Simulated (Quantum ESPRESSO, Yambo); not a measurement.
KF (Carobbiite), treated twice.

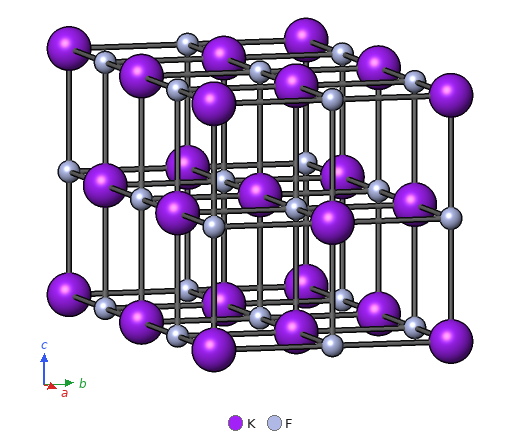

The structure (potassium purple, fluorine light blue). 2×1×1 conventional cells are drawn. Some periodic images of atoms are drawn too.

Symmetry: Fm-3m, No. 225, cubic system. Conventional cell: a = 5.344 Å, b = 5.344 Å, c = 5.344 Å, α = 90.00°, β = 90.00°, γ = 90.00°. Nearest to K lie 6 F at 2.67 Å. F has 6 K at 2.67 Å nearest. Farther neighbours and most contacts between anions are not listed.

```cif
data_structure
_symmetry_space_group_name_H-M 'P 1'
_symmetry_Int_Tables_number 1
_cell_length_a 3.7786
_cell_length_b 3.7786
_cell_length_c 3.7786
_cell_angle_alpha 60.000
_cell_angle_beta 60.000
_cell_angle_gamma 60.000
_cell_volume 38.15
loop_
_atom_site_label
_atom_site_type_symbol
_atom_site_fract_x
_atom_site_fract_y
_atom_site_fract_z
_atom_site_occupancy
K1 K 0.00000 0.00000 0.00000 1
F2 F 0.50000 0.50000 0.50000 1
```

The cell and positions come from the Crystallography Open Database and are kept as given unless a step says otherwise.

The first (Yambo, G0W0 on PBE, norm-conserving files, 4×4×4 mesh, 64 bands, screening to 129.3 eV, Godby-Needs plasmon pole) moved the gap on the mesh from 6.20 eV to 9.51 eV.

What gap does the second give (Yambo, evGW on PBE, norm-conserving files, 4×4×4 mesh, 64 bands, screening to 129.3 eV, Godby-Needs plasmon pole, carried to self-consistency)?

11.19 eV, that is +1.68 eV from the first. Updating W too weakens the screening and widens the gap further.

The 4×4×4 mesh is coarse for this cell, which bears on the long-range parts of exchange and screening.

Measured cost of this study's runs, whether or not they are used above (PBE, KF, 2 atoms, cutoff 72 Ry), all on 4 MPI ranks of Arm Neoverse V2, shared host:

| program | run | k-mesh | bands | runs | wall time |
| --- | --- | --- | --- | --- | --- |
| Quantum ESPRESSO's pw.x | SCF | 6×6×6 | – | 1 | 3 s |
| Quantum ESPRESSO's pw.x | states at fixed density | 4×4×4 | 64 | 1 | 2.8 s |

Each time is that of one step. Some steps read the files of earlier runs, which need not all be listed here.

[Paths, hosts, dates, memory and timing lines, banners, echoed tables and standing remarks are left out of the program output.]

[Logs are printed without paths, hosts, clocks, repeated set-up lines and the standing remarks that a program may print on its own settings, such as how far it seeks lower states.]

[Runs of the session that timed out or met a known fault of the program may be left out.]

[Hosts, paths, dates, database ids (printed as entryN), source tags and the programs' standing remarks are cut or masked in the printed files.]

[This study's Quantum ESPRESSO runs used version 7.5.]
